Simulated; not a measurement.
**Geometry relaxation, with input and output: AlN (part 1 of 2)**

AlN (P1, 16 atoms in the cell), computed with DFT r2SCAN, scalar-relativistic, plane waves, PAW, no spin polarisation.

The structure derives from an entry of the Crystallography Open Database. It belongs to a series of runs on one base structure; here: all atoms moved at random, sigma 0.25 A a component; relaxed back.

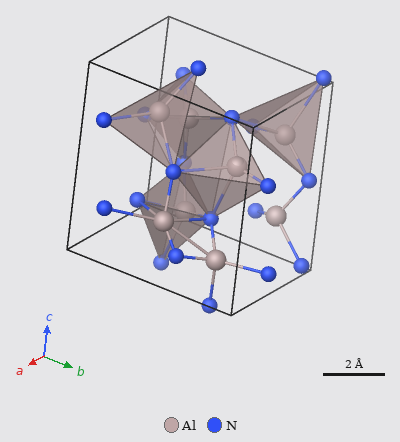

**Figure 1.** The structure as given in the input (polyhedral view of the cell of the calculation, seen slightly off an axis; polyhedra are completed across the faces of the cell).

The input
```yaml
crystal:
  lattice:
    - [1.5533326731, -2.6904511108, 4.9784048411]
    - [1.5533326731, -2.6904511108, -4.9784048411]
    - [3.1066653462, 5.3809022217, 0.0]
  atoms:
    - { symbol: Al, position: [0.3491020991, 0.3804994601, 0.1797542272] }
    - { symbol: Al, position: [0.8797445002, 0.8210753093, 0.2036629079] }
    - { symbol: Al, position: [0.3220051444, 0.3243557328, 0.6495144475] }
    - { symbol: Al, position: [0.878852165, 0.8788904976, 0.7217444642] }
    - { symbol: Al, position: [0.9624929591, 0.5257837088, 0.3269642667] }
    - { symbol: Al, position: [0.3496676675, 0.9125456902, 0.3420168195] }
    - { symbol: Al, position: [0.8844026817, 0.393074347, 0.8430943403] }
    - { symbol: Al, position: [0.4209949502, 0.939905711, 0.8009902587] }
    - { symbol: "N", position: [0.574627395, 0.1910522403, 0.2295955488] }
    - { symbol: "N", position: [-0.016186171, 0.6314272809, 0.1836107396] }
    - { symbol: "N", position: [0.4940811015, 0.1418612915, 0.6469437484] }
    - { symbol: "N", position: [-0.0083599281, 0.561014623, 0.6093251745] }
    - { symbol: "N", position: [0.0440919373, 0.2078055035, 0.3045473294] }
    - { symbol: "N", position: [0.6744449181, 0.6747865253, 0.3230496826] }
    - { symbol: "N", position: [0.0741151946, 0.157011599, 0.76301832] }
    - { symbol: "N", position: [0.6559233853, 0.7189104797, 0.8721677249] }
basis:
  ecutwfc: 500
kpoints:
  mp_grid: { grid: [6, 6, 6] }
hamiltonian:
  xc: r2scan
scf:
  occupations: { method: gaussian, width: 0.05 }
output:
  forces: true
  stress: true
  eigenvalues: true
relax:
  adjacent_minimum: "off"
  f_tol: 0.01
  max_steps: 80
  cell: { stress_tol: 0.1 }
```

Run as:
```bash
dft run input.yaml --threads 2 --pin off --max-ram 5120MiB --backend cpu --events-out ev --progress --plain --runs-dir out
```

The program's output
```
Engine: dft, x86_64-unknown-linux-gnu
Pseudopotentials: kind: paw
Pseudopotential: Al, paw, valence charge 3, recommended cutoff 500 eV (meta_gga), Al.paw
Pseudopotential: N, paw, valence charge 5, recommended cutoff 500 eV (meta_gga), N.paw
Functional definition: r2SCAN
  parameter k0 = 0.174
  parameter k1 = 0.065
  parameter a1 = 4.9479
  exchange = r2scan_x(k0 = k0, k1 = k1, a1 = a1)
  correlation = r2scan_c
Crystal: 16 atoms, lattice volume = 166.445 Å³
Basis set: ecut = 500 eV, 4247 PW (Γ), exchange–correlation on 180×180×192 points (64 copies of the dense FFT grid, shifted against one another)
Bands: 48, of which v1, the nominal top of the filled ones, is band 32 counted from 1 (31 counted from 0)
Symmetry: 1 space group operations
Space group: P1 (ITA 1), of the structure as read, at distance tolerance 5.5e-5 Å
k-points: 112 of 216 (time reversal used)
Non-local potential: Al, projectors of the file, l = 0: 2, l = 1: 2, l = 2: 1
Non-local potential: N, projectors of the file, l = 0: 2, l = 1: 2, l = 2: 1
PAW form: soft (Blöchl's): semilocal exchange-correlation on the pseudo side does not see the compensation charge
PAW frozen core: Al, regenerated for the run's functional (the file was generated under x = pbe(κ = 0.804, μ = 0.2195149727645171), c = pbe(β = 0.06672455060314922))
PAW frozen core: N, regenerated for the run's functional (the file was generated under x = pbe(κ = 0.804, μ = 0.2195149727645171), c = pbe(β = 0.06672455060314922))
PAW one-centre angular grid: Al, 302 points (default); XC on 160 Gauss nodes
PAW one-centre angular grid: N, 302 points (default); XC on 160 Gauss nodes
Initial density: superposition of atomic densities (neutral atoms: chi_scale 0, normalization atom), corrected by the library's trained network
Initial wavefunctions: pseudopotential atomic-orbital guess
Functional: x = r2scan, c = r2scan; τ floored in thin density (d = 2e-4 eV/Å³)
SCF iter   1: F=—  HF=-7393.809362 eV  |F-HF|=—  |Δ(HF+E_count)|=         —  Δρ=1.57e-2  dr2=8.18e-1  dr2_τ=1.90e0  ethr=1.77e-3  ⟨swp⟩=7.0  Hψ=29444  notcnv=0  defer=442
preconditioner: auto → Resta (q_TF=auto, 2.327 Å⁻¹)  ε∞=4.1  [insulator: Δε(μ)=0.722 eV  Ē_g=12.987 eV  σ=0.050 eV  W_gap=1.00  n_scr=34 (ndim 8)  ℏωp=23.0 eV  f_vac=0.000  D(μ)=0.00/eV (n_scr^D=0)  ε∞_Penn≈4.1]
SCF iter   2: F=—  HF=-7394.183416 eV  |F-HF|=—  |Δ(HF+E_count)|=   3.74e-1  Δρ=9.18e-3  dr2=1.17e-1  dr2_τ=2.44e-2  ethr=1.28e-3  ⟨swp⟩=2.0  Hψ=9666  notcnv=0  defer=1198
SCF iter   3: F=—  HF=-7394.169174 eV  |F-HF|=—  |Δ(HF+E_count)|=   1.42e-2  Δρ=4.09e-3  dr2=3.51e-2  dr2_τ=2.38e-3  ethr=1.82e-4  ⟨swp⟩=2.0  Hψ=7572  notcnv=0  defer=1198
SCF iter   4: F=—  HF=-7394.164429 eV  |F-HF|=—  |Δ(HF+E_count)|=   4.75e-3  Δρ=1.58e-3  dr2=4.83e-3  dr2_τ=9.13e-4  ethr=5.49e-5  ⟨swp⟩=2.4  Hψ=7945  notcnv=0  defer=1198
SCF iter   5: F=—  HF=-7394.163799 eV  |F-HF|=—  |Δ(HF+E_count)|=   6.30e-4  Δρ=4.58e-4  dr2=3.25e-4  dr2_τ=3.86e-5  ethr=7.55e-6  ⟨swp⟩=2.0  Hψ=6978  notcnv=0  defer=1198
SCF iter   6: F=—  HF=-7394.163892 eV  |F-HF|=—  |Δ(HF+E_count)|=   9.26e-5  Δρ=1.95e-4  dr2=6.62e-5  dr2_τ=9.69e-6  ethr=5.08e-7  ⟨swp⟩=2.0  Hψ=6900  notcnv=0  defer=1198
SCF iter   7: F=—  HF=-7394.163869 eV  |F-HF|=—  |Δ(HF+E_count)|=   2.30e-5  Δρ=7.30e-5  dr2=9.12e-6  dr2_τ=1.83e-6  ethr=1.03e-7  ⟨swp⟩=2.9  Hψ=8900  notcnv=0  defer=1198
SCF iter   8: F=—  HF=-7394.163870 eV  |F-HF|=—  |Δ(HF+E_count)|=   1.17e-6  Δρ=1.82e-5  dr2=5.88e-7  dr2_τ=4.01e-8  ethr=1.43e-8  ⟨swp⟩=2.0  Hψ=6889  notcnv=0  defer=1198
SCF iter   9: F=—  HF=-7394.163870 eV  |F-HF|=—  |Δ(HF+E_count)|=   4.39e-7  Δρ=1.10e-5  dr2=2.21e-7  dr2_τ=3.26e-8  ethr=1.56e-10  ⟨swp⟩=15.2  Hψ=35192  notcnv=0
SCF iter  10: F=-7394.163870 eV  HF=-7394.163870 eV  |F-HF|=2.68e-9  |Δ(HF+E_count)|=   2.09e-8  Δρ=2.40e-6  dr2=8.13e-9  dr2_τ=9.30e-10  ethr=1.56e-10  ⟨swp⟩=4.6  Hψ=16347  notcnv=0
SCF 1 converged in 10 iterations: F = -7394.163870 eV  dr2 = 8.13e-9
  greatest PAW one-centre occupation: 0.936 electrons in one spin orbital (limit 2), on the Al atom at site 4 (counted from 0), in its partial waves of l = 2
relax step   1: F+E_penalty+E_count = -7394.16387013 eV  Δ(F+E_penalty+E_count) = +0.000e0 eV  max|allowed force component| = 5.966e1 eV/Å  Δτ_max = 0.0000 Å  P = +49.573 GPa  Ω = 166.445 Å³  (10 SCF iters, dr2 threshold 1.00e-7 eV, accepted)
Crystal: 16 atoms, lattice volume = 166.475 Å³
Basis set: ecut = 500 eV, 4241 PW (Γ), exchange–correlation on 180×180×192 points (64 copies of the dense FFT grid, shifted against one another)
Initial density: handed on by an earlier stage of this run
Initial wavefunctions: those handed on with the density
SCF iter   1: F=—  HF=-7415.995541 eV  |F-HF|=—  |Δ(HF+E_count)|=         —  Δρ=4.72e-2  dr2=3.53e0  dr2_τ=4.18e0  ethr=3.10e-3  ⟨swp⟩=6.1  Hψ=22864  notcnv=0  defer=389
preconditioner: auto → Resta (q_TF=auto, 2.326 Å⁻¹)  ε∞=3.9  [insulator: Δε(μ)=2.510 eV  Ē_g=13.422 eV  σ=0.050 eV  W_gap=1.00  n_scr=38 (ndim 8)  ℏωp=23.0 eV  f_vac=0.000  D(μ)=0.00/eV (n_scr^D=0)  ε∞_Penn≈3.9]
SCF iter   2: F=—  HF=-7415.404029 eV  |F-HF|=—  |Δ(HF+E_count)|=   5.92e-1  Δρ=1.55e-2  dr2=2.95e-1  dr2_τ=8.22e-2  ethr=3.10e-3  ⟨swp⟩=3.0  Hψ=10981  notcnv=0  defer=1125
SCF iter   3: F=—  HF=-7415.359690 eV  |F-HF|=—  |Δ(HF+E_count)|=   4.43e-2  Δρ=6.29e-3  dr2=4.51e-2  dr2_τ=7.27e-3  ethr=4.61e-4  ⟨swp⟩=2.0  Hψ=7498  notcnv=0  defer=1125
SCF iter   4: F=—  HF=-7415.360829 eV  |F-HF|=—  |Δ(HF+E_count)|=   1.14e-3  Δρ=1.61e-3  dr2=3.30e-3  dr2_τ=4.66e-4  ethr=7.04e-5  ⟨swp⟩=2.0  Hψ=7709  notcnv=0  defer=1125
SCF iter   5: F=—  HF=-7415.361754 eV  |F-HF|=—  |Δ(HF+E_count)|=   9.25e-4  Δρ=5.73e-4  dr2=5.47e-4  dr2_τ=8.98e-5  ethr=5.15e-6  ⟨swp⟩=2.0  Hψ=7545  notcnv=0  defer=1125
SCF iter   6: F=—  HF=-7415.361777 eV  |F-HF|=—  |Δ(HF+E_count)|=   2.37e-5  Δρ=1.23e-4  dr2=2.38e-5  dr2_τ=2.55e-6  ethr=8.55e-7  ⟨swp⟩=2.0  Hψ=8176  notcnv=0  defer=1125
SCF iter   7: F=—  HF=-7415.361786 eV  |F-HF|=—  |Δ(HF+E_count)|=   8.27e-6  Δρ=5.96e-5  dr2=5.46e-6  dr2_τ=9.44e-7  ethr=3.72e-8  ⟨swp⟩=2.0  Hψ=7502  notcnv=0  defer=1125
SCF iter   8: F=-7415.361785 eV  HF=-7415.361785 eV  |F-HF|=1.83e-8  |Δ(HF+E_count)|=   3.26e-7  Δρ=1.26e-5  dr2=2.22e-7  dr2_τ=2.61e-8  ethr=2.50e-9  ⟨swp⟩=14.9  Hψ=33265  notcnv=0
SCF 2 converged in 8 iterations: F = -7415.361785 eV  dr2 = 2.22e-7
  greatest PAW one-centre occupation: 0.838 electrons in one spin orbital (limit 2), on the N atom at site 9 (counted from 0), in its partial waves of l = 0
relax step   2: F+E_penalty+E_count = -7415.36178527 eV  Δ(F+E_penalty+E_count) = -2.120e1 eV  max|allowed force component| = 2.100e1 eV/Å  Δτ_max = 0.1996 Å  P = +18.545 GPa  Ω = 166.475 Å³  energy of the carried Pulay correction = -1.143e-5 eV  (8 SCF iters, dr2 threshold 1.60e-6 eV, accepted)
Crystal: 16 atoms, lattice volume = 163.845 Å³
Basis set: ecut = 500 eV, 4191 PW (Γ), exchange–correlation on 180×180×192 points (64 copies of the dense FFT grid, shifted against one another)
SCF iter   1: F=—  HF=-7424.673375 eV  |F-HF|=—  |Δ(HF+E_count)|=         —  Δρ=3.51e-2  dr2=2.58e0  dr2_τ=4.38e0  ethr=3.10e-3  ⟨swp⟩=7.9  Hψ=24850  notcnv=0  defer=176
preconditioner: auto → Resta (q_TF=auto, 2.333 Å⁻¹)  ε∞=3.7  [insulator: Δε(μ)=4.076 eV  Ē_g=14.097 eV  σ=0.050 eV  W_gap=1.00  n_scr=36 (ndim 8)  ℏωp=23.2 eV  f_vac=0.000  D(μ)=0.00/eV (n_scr^D=0)  ε∞_Penn≈3.7]
SCF iter   2: F=—  HF=-7424.232461 eV  |F-HF|=—  |Δ(HF+E_count)|=   4.41e-1  Δρ=1.32e-2  dr2=3.64e-1  dr2_τ=2.96e-2  ethr=3.10e-3  ⟨swp⟩=3.1  Hψ=10237  notcnv=0  defer=1012
SCF iter   3: F=—  HF=-7424.155142 eV  |F-HF|=—  |Δ(HF+E_count)|=   7.73e-2  Δρ=4.69e-3  dr2=3.72e-2  dr2_τ=6.25e-3  ethr=5.69e-4  ⟨swp⟩=2.3  Hψ=7549  notcnv=0  defer=1012
SCF iter   4: F=—  HF=-7424.151927 eV  |F-HF|=—  |Δ(HF+E_count)|=   3.22e-3  Δρ=1.31e-3  dr2=3.25e-3  dr2_τ=1.18e-4  ethr=5.81e-5  ⟨swp⟩=2.1  Hψ=7686  notcnv=0  defer=1012
SCF iter   5: F=—  HF=-7424.152381 eV  |F-HF|=—  |Δ(HF+E_count)|=   4.54e-4  Δρ=4.07e-4  dr2=2.55e-4  dr2_τ=4.36e-5  ethr=5.07e-6  ⟨swp⟩=2.0  Hψ=7063  notcnv=0  defer=1012
SCF iter   6: F=—  HF=-7424.152320 eV  |F-HF|=—  |Δ(HF+E_count)|=   6.08e-5  Δρ=1.15e-4  dr2=1.86e-5  dr2_τ=2.56e-6  ethr=3.99e-7  ⟨swp⟩=2.1  Hψ=8296  notcnv=0  defer=1012
SCF iter   7: F=-7424.152323 eV  HF=-7424.152322 eV  |F-HF|=1.77e-7  |Δ(HF+E_count)|=   2.45e-6  Δρ=2.71e-5  dr2=8.41e-7  dr2_τ=1.06e-7  ethr=2.50e-9  ⟨swp⟩=13.1  Hψ=34289  notcnv=0
SCF 3 converged in 7 iterations: F = -7424.152323 eV  dr2 = 8.41e-7
  greatest PAW one-centre occupation: 0.814 electrons in one spin orbital (limit 2), on the N atom at site 9 (counted from 0), in its partial waves of l = 0
relax step   3: F+E_penalty+E_count = -7424.15232254 eV  Δ(F+E_penalty+E_count) = -8.791e0 eV  max|allowed force component| = 9.735e0 eV/Å  Δτ_max = 0.1977 Å  P = +8.524 GPa  Ω = 163.845 Å³  energy of the carried Pulay correction = +9.917e-4 eV  (7 SCF iters, dr2 threshold 1.60e-6 eV, accepted)
Crystal: 16 atoms, lattice volume = 163.908 Å³
Basis set: ecut = 500 eV, 4197 PW (Γ), exchange–correlation on 180×180×192 points (64 copies of the dense FFT grid, shifted against one another)
iter 1 solved again at ethr=9.85e-4 eV; its pass at ethr=3.10e-3 eV (dr2=6.31e-1 eV) is discarded
SCF iter   1: F=—  HF=-7427.040154 eV  |F-HF|=—  |Δ(HF+E_count)|=         —  Δρ=1.76e-2  dr2=6.35e-1  dr2_τ=1.42e0  ethr=9.85e-4  ⟨swp⟩=2.8  Hψ=28761  notcnv=0  defer=1
preconditioner: auto → Resta (q_TF=auto, 2.332 Å⁻¹)  ε∞=3.7  [insulator: Δε(μ)=4.658 eV  Ē_g=14.244 eV  σ=0.050 eV  W_gap=1.00  n_scr=36 (ndim 8)  ℏωp=23.2 eV  f_vac=0.000  D(μ)=0.00/eV (n_scr^D=0)  ε∞_Penn≈3.7]
SCF iter   2: F=—  HF=-7426.954691 eV  |F-HF|=—  |Δ(HF+E_count)|=   8.55e-2  Δρ=8.11e-3  dr2=1.22e-1  dr2_τ=5.91e-3  ethr=9.85e-4  ⟨swp⟩=3.1  Hψ=10246  notcnv=0  defer=8
SCF iter   3: F=—  HF=-7426.927650 eV  |F-HF|=—  |Δ(HF+E_count)|=   2.70e-2  Δρ=2.77e-3  dr2=1.10e-2  dr2_τ=2.42e-3  ethr=1.90e-4  ⟨swp⟩=2.7  Hψ=9899  notcnv=0  defer=36
SCF iter   4: F=—  HF=-7426.927332 eV  |F-HF|=—  |Δ(HF+E_count)|=   3.18e-4  Δρ=8.26e-4  dr2=7.82e-4  dr2_τ=4.88e-5  ethr=1.72e-5  ⟨swp⟩=2.7  Hψ=9088  notcnv=0  defer=36
SCF iter   5: F=—  HF=-7426.927654 eV  |F-HF|=—  |Δ(HF+E_count)|=   3.22e-4  Δρ=1.81e-4  dr2=5.03e-5  dr2_τ=1.00e-5  ethr=1.22e-6  ⟨swp⟩=2.0  Hψ=7969  notcnv=0  defer=36
SCF iter   6: F=—  HF=-7426.927655 eV  |F-HF|=—  |Δ(HF+E_count)|=   1.07e-6  Δρ=6.32e-5  dr2=5.55e-6  dr2_τ=9.84e-7  ethr=7.86e-8  ⟨swp⟩=2.0  Hψ=8654  notcnv=0  defer=36
SCF iter   7: F=-7426.927655 eV  HF=-7426.927655 eV  |F-HF|=1.30e-7  |Δ(HF+E_count)|=   1.09e-7  Δρ=1.60e-5  dr2=3.10e-7  dr2_τ=3.08e-8  ethr=2.50e-9  ⟨swp⟩=9.8  Hψ=28691  notcnv=0
SCF 4 converged in 7 iterations: F = -7426.927655 eV  dr2 = 3.10e-7
  greatest PAW one-centre occupation: 0.803 electrons in one spin orbital (limit 2), on the N atom at site 9 (counted from 0), in its partial waves of l = 0
relax step   4: F+E_penalty+E_count = -7426.92765529 eV  Δ(F+E_penalty+E_count) = -2.775e0 eV  max|allowed force component| = 4.928e0 eV/Å  Δτ_max = 0.2000 Å  P = +4.532 GPa  Ω = 163.908 Å³  energy of the carried Pulay correction = +9.674e-4 eV  (7 SCF iters, dr2 threshold 1.60e-6 eV, accepted)
Crystal: 16 atoms, lattice volume = 165.928 Å³
Basis set: ecut = 500 eV, 4231 PW (Γ), exchange–correlation on 180×180×192 points (64 copies of the dense FFT grid, shifted against one another)
iter 1 solved again at ethr=6.45e-4 eV; its pass at ethr=3.10e-3 eV (dr2=4.13e-1 eV) is discarded
SCF iter   1: F=—  HF=-7427.956603 eV  |F-HF|=—  |Δ(HF+E_count)|=         —  Δρ=1.49e-2  dr2=4.13e-1  dr2_τ=8.23e-1  ethr=6.45e-4  ⟨swp⟩=2.9  Hψ=30165  notcnv=0  defer=2
preconditioner: auto → Resta (q_TF=auto, 2.328 Å⁻¹)  ε∞=3.6  [insulator: Δε(μ)=4.866 eV  Ē_g=14.173 eV  σ=0.050 eV  W_gap=1.00  n_scr=34 (ndim 8)  ℏωp=23.1 eV  f_vac=0.000  D(μ)=0.00/eV (n_scr^D=0)  ε∞_Penn≈3.6]
SCF iter   2: F=—  HF=-7427.900793 eV  |F-HF|=—  |Δ(HF+E_count)|=   5.58e-2  Δρ=6.92e-3  dr2=8.61e-2  dr2_τ=3.35e-3  ethr=6.45e-4  ⟨swp⟩=3.1  Hψ=10183  notcnv=0
SCF iter   3: F=—  HF=-7427.879840 eV  |F-HF|=—  |Δ(HF+E_count)|=   2.10e-2  Δρ=2.22e-3  dr2=6.93e-3  dr2_τ=1.73e-3  ethr=1.35e-4  ⟨swp⟩=2.7  Hψ=9804  notcnv=0  defer=9
SCF iter   4: F=—  HF=-7427.879615 eV  |F-HF|=—  |Δ(HF+E_count)|=   2.25e-4  Δρ=6.74e-4  dr2=5.29e-4  dr2_τ=3.04e-5  ethr=1.08e-5  ⟨swp⟩=2.7  Hψ=8686  notcnv=0  defer=8
SCF iter   5: F=—  HF=-7427.879821 eV  |F-HF|=—  |Δ(HF+E_count)|=   2.05e-4  Δρ=1.42e-4  dr2=3.25e-5  dr2_τ=5.75e-6  ethr=8.26e-7  ⟨swp⟩=2.0  Hψ=8001  notcnv=0  defer=8
SCF iter   6: F=—  HF=-7427.879821 eV  |F-HF|=—  |Δ(HF+E_count)|=   6.21e-8  Δρ=4.52e-5  dr2=2.80e-6  dr2_τ=4.74e-7  ethr=5.08e-8  ⟨swp⟩=2.0  Hψ=8318  notcnv=0  defer=8
SCF iter   7: F=-7427.879821 eV  HF=-7427.879821 eV  |F-HF|=7.64e-9  |Δ(HF+E_count)|=   7.19e-8  Δρ=1.22e-5  dr2=2.02e-7  dr2_τ=2.55e-8  ethr=2.50e-9  ⟨swp⟩=10.0  Hψ=26605  notcnv=0
SCF 5 converged in 7 iterations: F = -7427.879821 eV  dr2 = 2.02e-7
  greatest PAW one-centre occupation: 0.794 electrons in one spin orbital (limit 2), on the N atom at site 10 (counted from 0), in its partial waves of l = 0
relax step   5: F+E_penalty+E_count = -7427.87982063 eV  Δ(F+E_penalty+E_count) = -9.522e-1 eV  max|allowed force component| = 6.444e-2 eV/Å  Δτ_max = 0.1918 Å  P = +0.684 GPa  Ω = 165.928 Å³  energy of the carried Pulay correction = +1.957e-4 eV  (7 SCF iters, dr2 threshold 1.60e-6 eV, accepted)
Crystal: 16 atoms, lattice volume = 166.483 Å³
iter 1 solved again at ethr=1.85e-6 eV; its pass at ethr=3.10e-3 eV (dr2=1.18e-3 eV) is discarded
SCF iter   1: F=—  HF=-7427.881617 eV  |F-HF|=—  |Δ(HF+E_count)|=         —  Δρ=8.10e-4  dr2=1.25e-3  dr2_τ=1.23e-3  ethr=1.85e-6  ⟨swp⟩=2.0  Hψ=17146  notcnv=0
preconditioner: auto → Resta (q_TF=auto, 2.326 Å⁻¹)  ε∞=3.6  [insulator: Δε(μ)=4.874 eV  Ē_g=14.172 eV  σ=0.050 eV  W_gap=1.00  n_scr=34 (ndim 8)  ℏωp=23.0 eV  f_vac=0.000  D(μ)=0.00/eV (n_scr^D=0)  ε∞_Penn≈3.6]
SCF iter   2: F=—  HF=-7427.881541 eV  |F-HF|=—  |Δ(HF+E_count)|=   7.61e-5  Δρ=2.73e-4  dr2=1.39e-4  dr2_τ=2.16e-5  ethr=1.85e-6  ⟨swp⟩=2.6  Hψ=8520  notcnv=0
SCF iter   3: F=—  HF=-7427.881524 eV  |F-HF|=—  |Δ(HF+E_count)|=   1.73e-5  Δρ=1.05e-4  dr2=1.68e-5  dr2_τ=1.03e-6  ethr=2.17e-7  ⟨swp⟩=2.0  Hψ=8103  notcnv=0
SCF iter   4: F=-7427.881524 eV  HF=-7427.881524 eV  |F-HF|=4.67e-8  |Δ(HF+E_count)|=   2.56e-7  Δρ=1.96e-5  dr2=4.61e-7  dr2_τ=3.82e-8  ethr=2.50e-9  ⟨swp⟩=9.3  Hψ=28359  notcnv=0
SCF 6 converged in 4 iterations: F = -7427.881524 eV  dr2 = 4.61e-7
relax step   6: F+E_penalty+E_count = -7427.88152378 eV  Δ(F+E_penalty+E_count) = -1.703e-3 eV  max|allowed force component| = 1.902e-3 eV/Å  Δτ_max = 0.0036 Å  P = -0.014 GPa  Ω = 166.483 Å³  energy of the carried Pulay correction = -1.435e-5 eV  (4 SCF iters, dr2 threshold 1.60e-6 eV, accepted)
Initial wavefunctions: pseudopotential atomic-orbital guess (no wavefunctions were taken with the density)
iter 1 solved again at ethr=2.36e-8 eV; its pass at ethr=3.10e-3 eV (dr2=1.51e-5 eV) is discarded
SCF iter   1: F=—  HF=-7427.881567 eV  |F-HF|=—  |Δ(HF+E_count)|=         —  Δρ=1.97e-5  dr2=4.63e-7  dr2_τ=3.90e-8  ethr=2.36e-8  ⟨swp⟩=3.4  Hψ=42627  notcnv=0
preconditioner: auto → Resta (q_TF=auto, 2.326 Å⁻¹)  ε∞=3.6  [insulator: Δε(μ)=4.878 eV  Ē_g=14.178 eV  σ=0.050 eV  W_gap=1.00  n_scr=34 (ndim 8)  ℏωp=23.0 eV  f_vac=0.000  D(μ)=0.00/eV (n_scr^D=0)  ε∞_Penn≈3.6]
SCF iter   2: F=—  HF=-7427.881540 eV  |F-HF|=—  |Δ(HF+E_count)|=   2.73e-5  Δρ=1.05e-5  dr2=1.52e-7  dr2_τ=7.11e-9  ethr=7.23e-10  ⟨swp⟩=2.0  Hψ=8210  notcnv=0
SCF iter   3: F=—  HF=-7427.881540 eV  |F-HF|=—  |Δ(HF+E_count)|=   5.77e-8  Δρ=4.01e-6  dr2=2.29e-8  dr2_τ=4.74e-9  ethr=2.38e-10  ⟨swp⟩=2.0  Hψ=8960  notcnv=0
SCF iter   4: F=-7427.881540 eV  HF=-7427.881540 eV  |F-HF|=2.27e-11  |Δ(HF+E_count)|=  8.83e-10  Δρ=4.50e-7  dr2=2.97e-10  dr2_τ=3.90e-11  ethr=1.00e-12  ⟨swp⟩=5.8  Hψ=21388  notcnv=0
SCF 7 converged in 4 iterations: F = -7427.881540 eV  dr2 = 2.97e-10
relax step   7: F+E_penalty+E_count = -7427.88153979 eV  Δ(F+E_penalty+E_count) = -1.601e-5 eV  max|allowed force component| = 1.940e-3 eV/Å  Δτ_max = 0.0000 Å  P = -0.035 GPa  Ω = 166.483 Å³  stress off target by 4.15e-2 GPa  SCF on the basis re-selected at this cell (its energy is not comparable with the rows above)  (4 SCF iters)
```

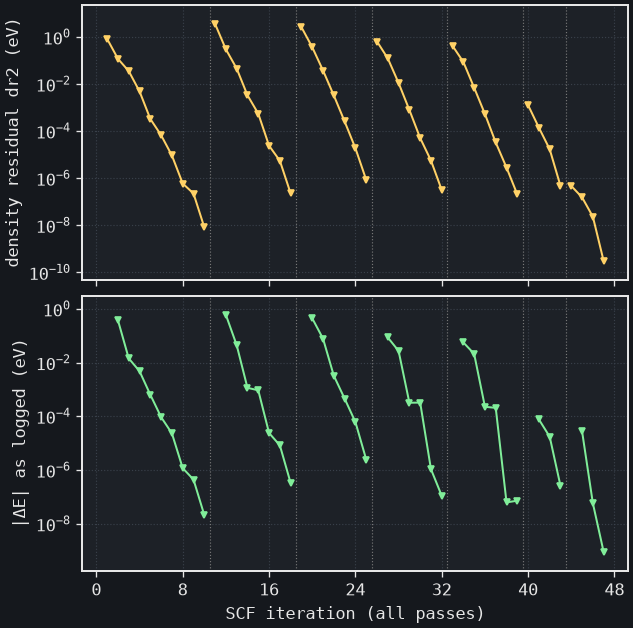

**Figure 2.** Convergence of the self-consistent field: density residual dr2 and size of the energy change against the SCF iteration. The dotted lines part the SCF passes of the relaxation: geometry steps, rejected trials and re-solves on a re-selected basis. The 7 passes take 4 to 10 iterations each, 47 in all.

Time and hardware: the r2SCAN cell relaxation behind this (16 atoms in its input) needed 6.4 min on 2 threads of Intel Xeon Platinum 8488C (Sapphire Rapids), with a peak memory of 1.4 GiB. The host was shared with other jobs. The program was a development build.
